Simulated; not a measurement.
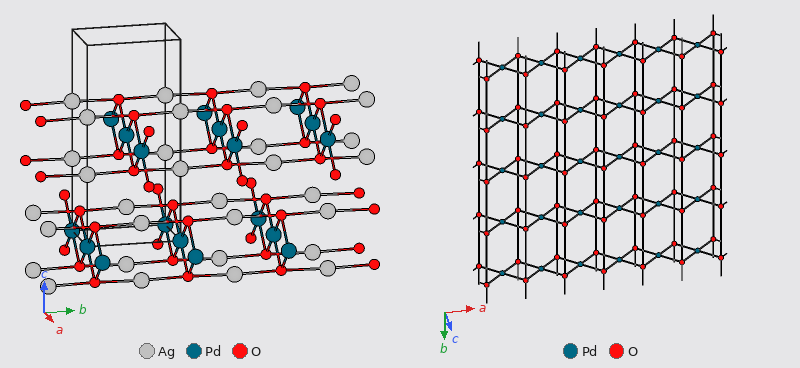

Left: the structure. Right: its underlying net. Nodes are coloured by element. One layer is drawn. Edges to nodes outside the piece are drawn as stubs.

System Ag2PdO2 (space group Immm, No. 71); source of the atomic positions: a calculation's input that goes back to an entry of the Crystallography Open Database (an earlier step may have relaxed or displaced it).

Bonds are taken as Ag–O below 2.5 Å and O–Pd below 2.3 Å; no other contact counts. The graph is simplified in the usual way: terminal and isolated atoms are pruned, two-connected atoms become edges.

The result is a binodal (4,4)-connected, two-periodic (layers) net: Pd is a 4-connected node; O is a 4-connected node, in the ratio 1:2. Ag becomes part of the edges. The layers lie parallel to (001).

```
node  links  point symbol         coordination sequence
  Pd      4         4²·6⁴  4 10 18 24 30 36 42 48 54 60
   O      4        4·6⁴·8  4 11 18 24 30 36 42 48 54 60
```

The run behind this (5 atoms in its input, one SCF iteration) was stopped at its time limit after 57 s of wall time on one thread of Arm Neoverse N1. The host was shared with other jobs. The program was a development build.
